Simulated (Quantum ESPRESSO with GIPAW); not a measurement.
# ¹³C powder pattern of CaC₂ at rest

CaC₂ in the trigonal space group R3̄m. GIPAW with PBE, as programmed for Quantum ESPRESSO, gave the shielding tensors, after the atoms had been relaxed in the given cell. Shifts (zero: tetramethylsilane) follow from the shieldings by a line fitted to 5 measured values of other solids, which scatter about it by 1.3 ppm. The plot shows what the C site would give in a powder that doesn't spin, from the shielding tensor alone; couplings to other nuclei are left out, and 4.8 ppm of broadening is added. The tensor is scaled by the slope of the line, as the shift is.

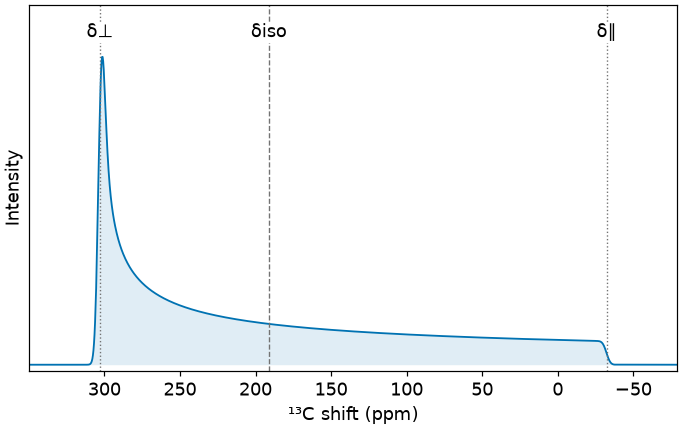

Each C atom has one C at 1.25 Å. Two of the three principal shifts coincide, so the pattern has one high edge at δ⊥ = 302.9 ppm, where the field lies across the unique axis, and runs out at δ∥ = −32.2 ppm, where it lies along it. Far more crystallites have the axis across the field than along it, which is why the edge at δ⊥ is the high one. The span is 335.1 ppm; the mean of the three, 191.2 ppm, is where the line stands under fast magic-angle spinning. The most shielded direction (δ₃₃) points along the short bond to C. Whether CaC₂ takes this structure at room conditions isn't tested here.

Values given without a source come from calculations.

Measured cost of this study's runs, whether or not they are used above (PBE, CaC2, 3 atoms, k-mesh 7×7×7, cutoff 55 Ry), all on 2 MPI ranks of Arm Neoverse V2, shared host:

| program | run | wall time |
| --- | --- | --- |
| Quantum ESPRESSO's pw.x | SCF | 27 s |
| Quantum ESPRESSO's gipaw.x | NMR shieldings | 6.4 min |

Each time is that of one step. Some steps read the files of earlier runs, which need not all be listed here.

[This study's Quantum ESPRESSO runs used a patched development version (8.0dev).]
